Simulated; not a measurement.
## Charge state −1 of H_i (antibonding, by C) in SiC (P6_3mc)

Wanted: the geometry of H_i (antibonding, by C) at charge −1 in SiC (P6_3mc), and the states that it brings. We take a cell of 108 host atoms with 1 H put in.

Method: plane-wave PAW DFT, r2SCAN; relaxation and single points of a defect supercell at fixed charge in a uniform background.

**1. The structure**

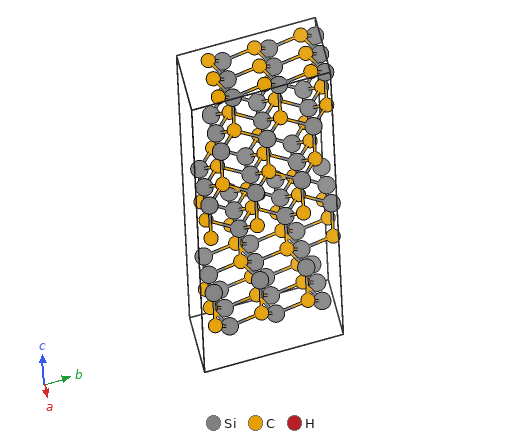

Start, viewed slightly off an axis; silicon grey, carbon orange, hydrogen red. H lies hidden behind other atoms in this view.

The cell holds 109 atoms: 54 Si, 54 C and 1 H. Its edges and angles: a = 9.375 Å, b = 9.375 Å, c = 15.334 Å, α = 90.0°, β = 90.0°, γ = 120.0°. It derives from SiC (space group P6_3mc). Nearest the centre at fractional (0.491, 0.509, 0.566): H109 at 0.00 Å, C59 at 1.12 Å, Si51 at 1.87 Å, Si101 at 1.87 Å, Si53 at 1.87 Å, C57 at 2.30 Å, C71 at 2.31 Å, C23 at 2.31 Å. The cell carries charge −1.

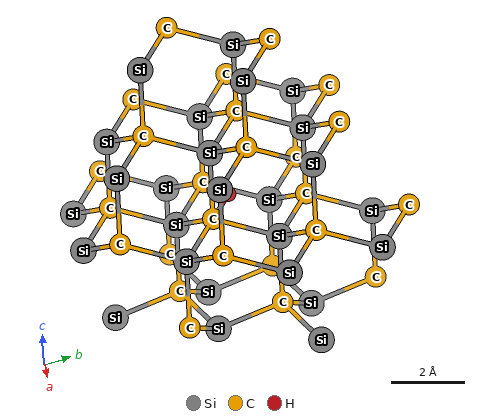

The atoms within 5 Å of the centre.

Screening for the image-charge correction: ε∞ = (7.09, 7.09, 7.35), ε0 = (10.43, 10.43, 10.95), computed on the host (DFPT, PBEsol, on the r2SCAN cell), and a cell off the functional's own equilibrium shifts the ionic part.

The relaxed host is scaled by +1.5 % along all axes; the dielectric constants are those of the unstrained host.

The cell's shortest repeat is 9.4 Å.

**2. Geometry, r2SCAN**

Random displacements of about 0.05 Å break the site symmetry at the start, so that the relaxation can reach a distorted minimum if there is one. Forces are taken at one point at (¼, ¼, ¼). The cell holds 1 electron more than the neutral one, with a uniform background that keeps it neutral on the whole.

The input, qm1.relax/input.yaml:

```yaml
crystal:
  lattice:
    - [9.37453485, 0.0, 0.0]
    - [-4.68726743, 8.11858533, 0.0]
    - [0.0, 0.0, 15.33448237]
  atoms:
    - { symbol: Si, position: [0.11111111, 0.22222222, 0.8329854] }
    - { symbol: Si, position: [0.22222222, 0.11111111, 0.3329854] }
    - { symbol: Si, position: [0.22222222, 0.11111111, 0.66650102] }
[... 1 atom line left out ...]
    - { symbol: Si, position: [0.0, 0.0, 0.49972248] }
[... 3 atom lines left out ...]
    - { symbol: C, position: [0.11111111, 0.22222222, 0.70799668] }
[... 1 atom line left out ...]
    - { symbol: C, position: [0.22222222, 0.11111111, 0.54152848] }
[... 2 atom lines left out ...]
    - { symbol: Si, position: [0.22222222, 0.44444444, 0.3329854] }
    - { symbol: Si, position: [0.22222222, 0.44444444, 0.66650102] }
[... 1 atom line left out ...]
    - { symbol: Si, position: [0.0, 0.33333333, 0.49972248] }
[... 3 atom lines left out ...]
    - { symbol: C, position: [0.11111111, 0.55555556, 0.70799668] }
[... 1 atom line left out ...]
    - { symbol: C, position: [0.22222222, 0.44444444, 0.54152848] }
[... 3 atom lines left out ...]
    - { symbol: Si, position: [0.22222222, 0.77777778, 0.66650102] }
[... 1 atom line left out ...]
    - { symbol: Si, position: [0.0, 0.66666667, 0.49972248] }
[... 5 atom lines left out ...]
    - { symbol: C, position: [0.22222222, 0.77777778, 0.54152848] }
[... 1 atom line left out ...]
    - { symbol: Si, position: [0.44444444, 0.22222222, 0.8329854] }
[... 1 atom line left out ...]
    - { symbol: Si, position: [0.55555556, 0.11111111, 0.66650102] }
[... 1 atom line left out ...]
    - { symbol: Si, position: [0.33333333, 0.0, 0.49972248] }
[... 3 atom lines left out ...]
    - { symbol: C, position: [0.44444444, 0.22222222, 0.70799668] }
[... 1 atom line left out ...]
    - { symbol: C, position: [0.55555556, 0.11111111, 0.54152848] }
[... 1 atom line left out ...]
    - { symbol: Si, position: [0.44444444, 0.55555556, 0.8329854] }
    - { symbol: Si, position: [0.55555556, 0.44444444, 0.3329854] }
    - { symbol: Si, position: [0.55555556, 0.44444444, 0.66650102] }
[... 1 atom line left out ...]
    - { symbol: Si, position: [0.33333333, 0.33333333, 0.49972248] }
[... 2 atom lines left out ...]
    - { symbol: C, position: [0.33333333, 0.33333333, 0.37436694] }
    - { symbol: C, position: [0.44444444, 0.55555556, 0.70799668] }
[... 1 atom line left out ...]
    - { symbol: C, position: [0.55555556, 0.44444444, 0.54152848] }
[... 2 atom lines left out ...]
    - { symbol: Si, position: [0.55555556, 0.77777778, 0.3329854] }
    - { symbol: Si, position: [0.55555556, 0.77777778, 0.66650102] }
[... 1 atom line left out ...]
    - { symbol: Si, position: [0.33333333, 0.66666667, 0.49972248] }
[... 2 atom lines left out ...]
    - { symbol: C, position: [0.33333333, 0.66666667, 0.37436694] }
    - { symbol: C, position: [0.44444444, 0.88888889, 0.70799668] }
[... 1 atom line left out ...]
    - { symbol: C, position: [0.55555556, 0.77777778, 0.54152848] }
[... 5 atom lines left out ...]
    - { symbol: Si, position: [0.66666667, 0.0, 0.49972248] }
[... 7 atom lines left out ...]
    - { symbol: Si, position: [0.77777778, 0.55555556, 0.8329854] }
[... 1 atom line left out ...]
    - { symbol: Si, position: [0.88888889, 0.44444444, 0.66650102] }
[... 1 atom line left out ...]
    - { symbol: Si, position: [0.66666667, 0.33333333, 0.49972248] }
[... 2 atom lines left out ...]
    - { symbol: C, position: [0.66666667, 0.33333333, 0.37436694] }
    - { symbol: C, position: [0.77777778, 0.55555556, 0.70799668] }
[... 1 atom line left out ...]
    - { symbol: C, position: [0.88888889, 0.44444444, 0.54152848] }
[... 2 atom lines left out ...]
    - { symbol: Si, position: [0.88888889, 0.77777778, 0.3329854] }
    - { symbol: Si, position: [0.88888889, 0.77777778, 0.66650102] }
[... 1 atom line left out ...]
    - { symbol: Si, position: [0.66666667, 0.66666667, 0.49972248] }
[... 2 atom lines left out ...]
    - { symbol: C, position: [0.66666667, 0.66666667, 0.37436694] }
    - { symbol: C, position: [0.77777778, 0.88888889, 0.70799668] }
[... 1 atom line left out ...]
    - { symbol: C, position: [0.88888889, 0.77777778, 0.54152848] }
[... 1 atom line left out ...]
    - { symbol: H, position: [0.490717, 0.509283, 0.565909] }
  host:
    repeats: [3, 3, 1]
    atoms:
      - { symbol: Si, position: [0.33333333, 0.66666667, 0.8329854] }
      - { symbol: Si, position: [0.66666667, 0.33333333, 0.3329854] }
      # ... 10 more atoms of the perfect host
total_charge: -1
basis:
  ecutwfc: 500
  xc_grid: 2
hamiltonian:
  xc: r2scan
  pseudopotentials: { kind: paw, paw: { folder: soft_1 } }
kpoints:
  mp_grid: { grid: [1, 1, 1], shift: [0.25, 0.25, 0.25] }
scf:
  occupations: { method: fixed }
  max_iter: 80
output:
  forces: true
  charged_corrections:
    epsilon: [7.09, 7.09, 7.35]
    static_epsilon: [10.43, 10.43, 10.95]
    defect_position: [0.490717, 0.509283, 0.565909]
relax:
  f_tol: 0.02
  max_steps: 80
  random_displacement: { amplitude: 0.05, seed: 6416 }
checkpoint:
  write: "../qm1.relax.run"
  compress: false
  write_wavefunctions: true
  write_every: 100000
```

Launch:

```
$ dft run input.yaml --threads 8 --pin off --max-ram 15073MiB --backend cpu --events-out ev --progress --plain --runs-dir out
```

Numbers of over 12 decimals in the logs are rounded to 6 here.

What it wrote:

```text
[... repeated set-up lines and file paths are left out, and long positions are rounded to six places ...]
Engine: dft, aarch64-unknown-linux-gnu
Pseudopotentials: kind: paw
Pseudopotential: Si, paw, valence charge 4, recommended cutoff 500 eV (meta_gga), soft_1/Si.paw
Pseudopotential: C, paw, valence charge 4, recommended cutoff 500 eV (meta_gga), soft_1/C.paw
Pseudopotential: H, paw, valence charge 1, recommended cutoff 500 eV (meta_gga), soft_1/H.paw
Functional definition: r2SCAN
  parameter k0 = 0.174
  parameter k1 = 0.065
  parameter a1 = 4.9479
  exchange = r2scan_x(k0 = k0, k1 = k1, a1 = a1)
  correlation = r2scan_c
Crystal: 109 atoms, lattice volume = 1167.076 Å³
Basis set: ecut = 500 eV, 29623 PW (Γ), exchange–correlation on 144×144×240 points (8 copies of the dense FFT grid, shifted against one another)
Bands: 326, of which v1, the nominal top of the filled ones, is band 217 counted from 1 (216 counted from 0)
Symmetry: 1 space group operations
k-points: 1
Non-local potential: Si, projectors of the file, l = 0: 2, l = 1: 2, l = 2: 1
Non-local potential: C, projectors of the file, l = 0: 2, l = 1: 2, l = 2: 1
Non-local potential: H, projectors of the file, l = 0: 2, l = 1: 1
PAW form: soft (Blöchl's): semilocal exchange-correlation on the pseudo side does not see the compensation charge
PAW frozen core: Si, regenerated for the run's functional (the file was generated under x = pbe(κ = 0.804, μ = 0.219515), c = pbe(β = 0.066725))
PAW frozen core: C, regenerated for the run's functional (the file was generated under x = pbe(κ = 0.804, μ = 0.219515), c = pbe(β = 0.066725))
PAW one-centre angular grid: Si, 302 points (default); XC on 160 Gauss nodes
PAW one-centre angular grid: C, 302 points (default); XC on 219 of its mesh's 2255 points in the sphere
PAW one-centre angular grid: H, 302 points (default); XC on 160 Gauss nodes
Initial density: superposition of atomic densities (chi_scale 0.1, normalization cell, long waves kept (reshape's long-wave potential 0.02 eV rms))
Initial wavefunctions: pseudopotential atomic-orbital guess
Functional: x = r2scan, c = r2scan; τ floored in thin density (d = 2e-4 eV/Å³)
SCF iter   1: F=—  HF=-48183.651173 eV  |F-HF|=—  |Δ(HF+E_count)|=         —  Δρ=1.23e-1  dr2=2.22e2  dr2_τ=2.47e1  ethr=3.10e-3  ⟨swp⟩=5.0  Hψ=1111  notcnv=0  defer=105
preconditioner: auto → Resta (q_TF=auto, 2.314 Å⁻¹)  ε∞=3.9  [insulator: Δε(μ)=0.112 eV  Ē_g=13.271 eV  n_scr=244 (ndim 8)  ℏωp=22.6 eV  f_vac=0.000  ε∞_Penn≈3.9]
SCF iter   2: F=—  HF=-48129.390154 eV  |F-HF|=—  |Δ(HF+E_count)|=    5.43e1  Δρ=4.57e-2  dr2=2.24e1  dr2_τ=2.56e0  ethr=3.10e-3  ⟨swp⟩=4.0  Hψ=755  notcnv=0  defer=105
SCF iter   3: F=—  HF=-48131.072721 eV  |F-HF|=—  |Δ(HF+E_count)|=    1.68e0  Δρ=1.82e-2  dr2=2.64e0  dr2_τ=8.02e-2  ethr=3.10e-3  ⟨swp⟩=2.0  Hψ=501  notcnv=0  defer=105
SCF iter   4: F=—  HF=-48131.729944 eV  |F-HF|=—  |Δ(HF+E_count)|=   6.57e-1  Δρ=2.88e-3  dr2=1.58e0  dr2_τ=6.26e-3  ethr=6.08e-4  ⟨swp⟩=5.0  Hψ=522  notcnv=0  defer=107
SCF iter   5: F=—  HF=-48131.555707 eV  |F-HF|=—  |Δ(HF+E_count)|=   1.74e-1  Δρ=1.27e-3  dr2=2.76e-2  dr2_τ=9.45e-4  ethr=3.64e-4  ⟨swp⟩=3.0  Hψ=340  notcnv=0  defer=107
SCF iter   6: F=—  HF=-48131.562934 eV  |F-HF|=—  |Δ(HF+E_count)|=   7.23e-3  Δρ=4.82e-4  dr2=4.09e-2  dr2_τ=1.41e-4  ethr=6.36e-6  ⟨swp⟩=4.0  Hψ=444  notcnv=0  defer=107
SCF iter   7: F=—  HF=-48131.560864 eV  |F-HF|=—  |Δ(HF+E_count)|=   2.07e-3  Δρ=1.73e-4  dr2=4.23e-3  dr2_τ=2.18e-5  ethr=6.36e-6  ⟨swp⟩=3.0  Hψ=300  notcnv=0  defer=107
SCF iter   8: F=—  HF=-48131.560082 eV  |F-HF|=—  |Δ(HF+E_count)|=   7.82e-4  Δρ=4.94e-5  dr2=1.28e-4  dr2_τ=8.29e-7  ethr=9.74e-7  ⟨swp⟩=1.0  Hψ=326  notcnv=0  defer=107
SCF iter   9: F=—  HF=-48131.560079 eV  |F-HF|=—  |Δ(HF+E_count)|=   2.43e-6  Δρ=1.68e-5  dr2=2.80e-5  dr2_τ=3.16e-7  ethr=2.96e-8  ⟨swp⟩=3.0  Hψ=385  notcnv=0  defer=107
SCF iter  10: F=-48131.560076 eV  HF=-48131.560077 eV  |F-HF|=1.15e-6  |Δ(HF+E_count)|=   2.00e-6  Δρ=5.65e-6  dr2=1.38e-6  dr2_τ=1.24e-8  ethr=2.30e-9  ⟨swp⟩=4.0  Hψ=876  notcnv=0
SCF 1 converged in 10 iterations: F = -48131.560076 eV  dr2 = 1.38e-6
  greatest PAW one-centre occupation: 0.672 electrons in one spin orbital (limit 2), on the C atom at site 58 (counted from 0), in its partial waves of l = 0
relax step   1: F+E_penalty+E_count = -48131.56007624 eV  Δ(F+E_penalty+E_count) = +0.000e0 eV  max|allowed force component| = 4.097e0 eV/Å  Δτ_max = 0.0000 Å  (10 SCF iters, dr2 threshold 1.00e-5 eV, accepted)
[... the SCF cycles and remarks between the steps are left out from here to the last step ...]
relax step   2: F+E_penalty+E_count = -48134.54695955 eV  Δ(F+E_penalty+E_count) = -2.987e0 eV  max|allowed force component| = 1.707e0 eV/Å  Δτ_max = 0.1143 Å  (7 SCF iters, dr2 threshold 1.00e-4 eV, accepted)
relax step   3: F+E_penalty+E_count = -48135.15400566 eV  Δ(F+E_penalty+E_count) = -6.070e-1 eV  max|allowed force component| = 3.900e0 eV/Å  Δτ_max = 0.2000 Å  (7 SCF iters, dr2 threshold 1.00e-4 eV, accepted)
relax step   4: F+E_penalty+E_count = -48135.55319966 eV  Δ(F+E_penalty+E_count) = -3.992e-1 eV  max|allowed force component| = 4.622e-1 eV/Å  Δτ_max = 0.2000 Å  (6 SCF iters, dr2 threshold 1.00e-4 eV, accepted)
relax step   5: F+E_penalty+E_count = -48135.67479532 eV  Δ(F+E_penalty+E_count) = -1.216e-1 eV  max|allowed force component| = 8.180e-1 eV/Å  Δτ_max = 0.2000 Å  (6 SCF iters, dr2 threshold 1.34e-5 eV, accepted)
relax step   6: F+E_penalty+E_count = -48135.82744896 eV  Δ(F+E_penalty+E_count) = -1.527e-1 eV  max|allowed force component| = 1.704e0 eV/Å  Δτ_max = 0.1922 Å  (6 SCF iters, dr2 threshold 4.18e-5 eV, accepted)
relax step   7: F+E_penalty+E_count = -48136.11372980 eV  Δ(F+E_penalty+E_count) = -2.863e-1 eV  max|allowed force component| = 2.021e0 eV/Å  Δτ_max = 0.1950 Å  (6 SCF iters, dr2 threshold 1.00e-4 eV, accepted)
relax step   8: F+E_penalty+E_count = -48136.31921601 eV  Δ(F+E_penalty+E_count) = -2.055e-1 eV  max|allowed force component| = 2.945e0 eV/Å  Δτ_max = 0.1978 Å  (6 SCF iters, dr2 threshold 1.00e-4 eV, accepted)
relax step   9: F+E_penalty+E_count = -48136.55196169 eV  Δ(F+E_penalty+E_count) = -2.327e-1 eV  max|allowed force component| = 2.056e0 eV/Å  Δτ_max = 0.1730 Å  (4 SCF iters, dr2 threshold 1.00e-4 eV, accepted)
relax step  10: F+E_penalty+E_count = -48136.71306447 eV  Δ(F+E_penalty+E_count) = -1.611e-1 eV  max|allowed force component| = 7.009e-1 eV/Å  Δτ_max = 0.1867 Å  (4 SCF iters, dr2 threshold 1.00e-4 eV, accepted)
relax step  11: F+E_penalty+E_count = -48136.72965334 eV  Δ(F+E_penalty+E_count) = -1.659e-2 eV  max|allowed force component| = 1.660e-1 eV/Å  Δτ_max = 0.0317 Å  (4 SCF iters, dr2 threshold 5.71e-5 eV, accepted)
relax step  12: F+E_penalty+E_count = -48136.73563557 eV  Δ(F+E_penalty+E_count) = -5.982e-3 eV  max|allowed force component| = 3.596e-2 eV/Å  Δτ_max = 0.0080 Å  (5 SCF iters, dr2 threshold 1.72e-6 eV, accepted)
SCF iter   1: F=—  HF=-48136.736511 eV  |F-HF|=—  |Δ(HF+E_count)|=         —  Δρ=1.93e-4  dr2=4.13e-4  dr2_τ=3.16e-4  ethr=1.83e-6  ⟨swp⟩=5.0  Hψ=620  notcnv=0  defer=107
SCF iter   2: F=—  HF=-48136.736490 eV  |F-HF|=—  |Δ(HF+E_count)|=   2.06e-5  Δρ=9.90e-5  dr2=9.35e-5  dr2_τ=2.21e-6  ethr=9.53e-8  ⟨swp⟩=2.0  Hψ=453  notcnv=0  defer=107
SCF iter   3: F=—  HF=-48136.736005 eV  |F-HF|=—  |Δ(HF+E_count)|=   4.85e-4  Δρ=2.04e-5  dr2=3.56e-6  dr2_τ=4.81e-7  ethr=2.16e-8  ⟨swp⟩=2.0  Hψ=383  notcnv=0  defer=104
SCF iter   4: F=—  HF=-48136.736006 eV  |F-HF|=—  |Δ(HF+E_count)|=   6.46e-7  Δρ=4.89e-6  dr2=2.17e-7  dr2_τ=1.60e-8  ethr=8.19e-10  ⟨swp⟩=2.0  Hψ=432  notcnv=0  defer=104
SCF iter   5: F=-48136.736006 eV  HF=-48136.736006 eV  |F-HF|=2.39e-9  |Δ(HF+E_count)|=   9.90e-8  Δρ=1.23e-6  dr2=1.74e-8  dr2_τ=2.30e-9  ethr=2.30e-11  ⟨swp⟩=5.0  Hψ=966  notcnv=0
SCF 13 converged in 5 iterations: F = -48136.736006 eV  dr2 = 1.74e-8
relax step  13: F+E_penalty+E_count = -48136.73600578 eV  Δ(F+E_penalty+E_count) = -3.702e-4 eV  max|allowed force component| = 1.494e-2 eV/Å  Δτ_max = 0.0060 Å  (5 SCF iters, accepted)
NSCF: frozen V_eff on 1 k-points
the band table was solved once a step of the walk had ended and its energy, with any forces and stress, was formed, with the checks that follow a solve (1760 applications of the Hamiltonian). They found nothing against the state; [...]
iter 1 solved again at ethr=4.02e-12 eV; its pass at ethr=3.10e-3 eV (dr2=1.74e-8 eV) is discarded
SCF iter   1: F=—  HF=-48136.736006 eV  |F-HF|=—  |Δ(HF+E_count)|=         —  Δρ=1.23e-6  dr2=1.74e-8  dr2_τ=2.30e-9  ethr=4.02e-12  ⟨swp⟩=1.0  Hψ=905  notcnv=0
SCF iter   2: F=-48136.736006 eV  HF=-48136.736006 eV  |F-HF|=2.23e-9  |Δ(HF+E_count)|=   1.19e-9  Δρ=5.87e-7  dr2=3.21e-9  dr2_τ=2.13e-10  ethr=4.00e-12  ⟨swp⟩=4.0  Hψ=749  notcnv=0
SCF 14 converged in 2 iterations: F = -48136.736006 eV  dr2 = 3.21e-9
NSCF: frozen V_eff on 1 k-points
the band table was solved once a step of the walk had ended and its energy, with any forces and stress, was formed, with the checks that follow a solve (1051 applications of the Hamiltonian). They found nothing against the state; [...]
SCF converged after 2 iterations
Free energy (F): -48136.736006 eV
Harris-Foulkes:  -48136.736006 eV  (|F-HF|=2.23e-9)
Internal energy: -48136.736006 eV  (E = F + TS)
E sigma→0 (E₀):  -48136.736006 eV
Fermi energy:    10.765862 eV
--- Per-component energies (eV) ---
  E_band       = 1185.434993
  E_kinetic    = 7125.815737
  E_local      = -5318.578661  (includes V_loc(G=0)·N_el)
  E_nonlocal   = 2361.263967
  E_hartree    = 1776.817745
  E_xc         = -5457.792322
  E_vxc        = -6336.287224  (∫ρ·V_xc dr)
  E_paw        = -33466.380411  (= ΣΔE_a)
  E_vpaw       = -496.481977  (= ΣTr[D̂ρ^β])
  E_aug_tail   = 0.000749  (compensation charges beyond the density's cutoff)
  E_vtau       = 296.066958  (kinetic-family band-sum trace: ∫τ·v_τ [+ j·A + Jᵃ·Aᵃ] dr)
  E_ewald      = -15152.417632
  E_core_change = -5.465177  (= ΣΔE_core)
  E_smearing   = -0.000000  (= −TS)
  E_closure    = 0.000000  (closes the sum)
  E_deformation_potential = -17.317986  (in the stress; not in F)
  Σ components = -48136.736006   (vs F -48136.736006, Δ=0.00e0)
--- Forces (eV/Å), atoms counted from 1 ---
  atom   1  Si    -0.00082633     0.00116815    -0.00121882
  atom   2  Si     0.00184773     0.00027752     0.00447378
  [... 12 atoms left out ...]
  atom  15  Si     0.00020594    -0.00133841    -0.00052778
  [... 7 atoms left out ...]
  atom  23  C      0.00195778     0.00020892    -0.00251834
  [... 27 atoms left out ...]
  atom  51  Si     0.00337095     0.00012816     0.00517229
  [... 1 atom left out ...]
  atom  53  Si    -0.00119419    -0.00078116    -0.00113871
  [... 3 atoms left out ...]
  atom  57  C     -0.00543950     0.00253688    -0.00299235
  [... 1 atom left out ...]
  atom  59  C      0.00718492    -0.00711924     0.00025560
  [... 3 atoms left out ...]
  atom  63  Si     0.00310537    -0.00093590    -0.00258710
  [... 7 atoms left out ...]
  atom  71  C      0.00072551    -0.00074423    -0.00322510
  [... 29 atoms left out ...]
  atom 101  Si     0.00051425     0.00020915     0.00070474
  [... 7 atoms left out ...]
  atom 109  H     -0.00754569     0.00776167    -0.01519032
  max |Σ_I F_I| component: 2.10e-2 eV/Å
--- Charged-cell corrections in eV (Makov–Payne, q = -1.000 e, ε = [10.430, 10.430, 10.950]) ---
  F (periodic)     = -48136.736006  (uncorrected; the corrections below are reported, never added to it)
  E_corr1          = +0.164062  (monopole, q²α_M/2ε̄L, of the cell on which ε is isotropic)
  F Makov-Payne    = -48136.571944  (F + E_corr1; no measured alignment; for a localised charge, not one spread in a band: unchecked)
  no potential alignment in this run, which stands beside a crystal: run the host's input off dft write-host-input, and read the two finished runs by dft place-levels (neither reads a slab, a wire or a sheet, whose cell leaves a vacuum)
--- Band table (eV) ---
  k-point 0: bands = ["-6.7068", "-6.4183", "-6.2497", "-6.2205", [... 318 left out ...] "17.2221", "17.2734", "17.3038", "17.3190"]
--- Relaxed structure (13 steps of the walk, 13 accepted, 0 SCFs on fresh bases) ---
  F+E_penalty+E_count = -48136.73600578 eV   max|allowed force component| = 1.494e-2 eV/Å
  atoms:
    - { symbol: Si, position: [0.111127, 0.222032, 0.832925] }
    - { symbol: Si, position: [0.220487, 0.111479, 0.331073] }
    [... 12 atoms left out ...]
    - { symbol: Si, position: [0.222095, 0.445588, 0.665711] }
    [... 7 atoms left out ...]
    - { symbol: C, position: [0.221574, 0.444701, 0.540118] }
    [... 27 atoms left out ...]
    - { symbol: Si, position: [0.555351, 0.444563, 0.715760] }
    [... 1 atom left out ...]
    - { symbol: Si, position: [0.328569, 0.332444, 0.494965] }
    [... 3 atoms left out ...]
    - { symbol: C, position: [0.440118, 0.559861, 0.708616] }
    [... 1 atom left out ...]
    - { symbol: C, position: [0.554609, 0.445417, 0.523348] }
    [... 3 atoms left out ...]
    - { symbol: Si, position: [0.554350, 0.777896, 0.665725] }
    [... 7 atoms left out ...]
    - { symbol: C, position: [0.555314, 0.778447, 0.540109] }
    [... 29 atoms left out ...]
    - { symbol: Si, position: [0.667578, 0.671403, 0.494964] }
    [... 7 atoms left out ...]
    - { symbol: H, position: [0.554833, 0.444940, 0.594351] }
```

Run time: 3.1 min. Hardware: 8 threads of Arm Neoverse V2, shared host; peak memory 3.2 GiB.

[end of part 1 of 2]

[Logs are printed without paths, hosts, clocks, repeated set-up lines and the standing remarks that a program may print on its own settings, such as how far it seeks lower states.]

[Hosts, paths, dates, database ids (printed as entryN), source tags and the programs' standing remarks are cut or masked in the printed files.]

[A defect's name tells the site on which it was built; relaxed atoms can leave that site.]

[For some hosts the program warned that the k-mesh of the response run may be too coarse for force constants and the static dielectric constant; such warnings are not shown here.]
